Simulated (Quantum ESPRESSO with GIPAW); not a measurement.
# Chemical-shift anisotropy of ³¹P in Al₂PH₃O₇

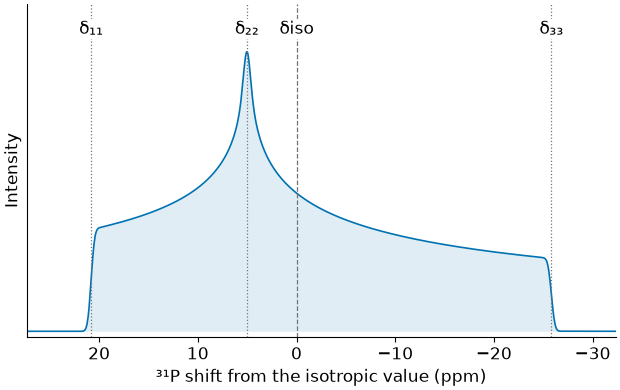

Al₂PH₃O₇ (space group C2/m, No. 12). Shieldings were computed by the GIPAW method with LDA in Quantum ESPRESSO, after the atoms had been relaxed with PBEsol-D3(BJ) in the given cell. The plot shows what the P site would give in a powder that doesn't spin, from the shielding tensor alone; couplings to other nuclei are left out, and 0.67 ppm of broadening is added. No reference line is used, so all values count from the isotropic shift.

Each P atom has four O at 1.54 to 1.56 Å, none of them bridging. The pattern's two ends give δ₁₁ = 20.8 ppm and δ₃₃ = −25.8 ppm, its peak δ₂₂ = 5.0 ppm. The span is 46.6 ppm and the skew 0.32. Fast spinning at the magic angle would gather all this into one line at zero, the mean of the three.

Wall times in the study that this comes from, which may hold more runs than are used here (LDA, Al2PH3O7, 26 atoms, k-mesh 2×2×3, cutoff 55 Ry), all on 4 MPI ranks of Arm Neoverse V1, shared host:

| program | run | wall time |
| --- | --- | --- |
| Quantum ESPRESSO's pw.x | SCF | 2.6 min |
| Quantum ESPRESSO's gipaw.x | NMR shieldings | 22 min |

Each time is that of one step. Some steps read the files of earlier runs, which need not all be listed here.

[This study's Quantum ESPRESSO runs used a patched development version (8.0dev).]
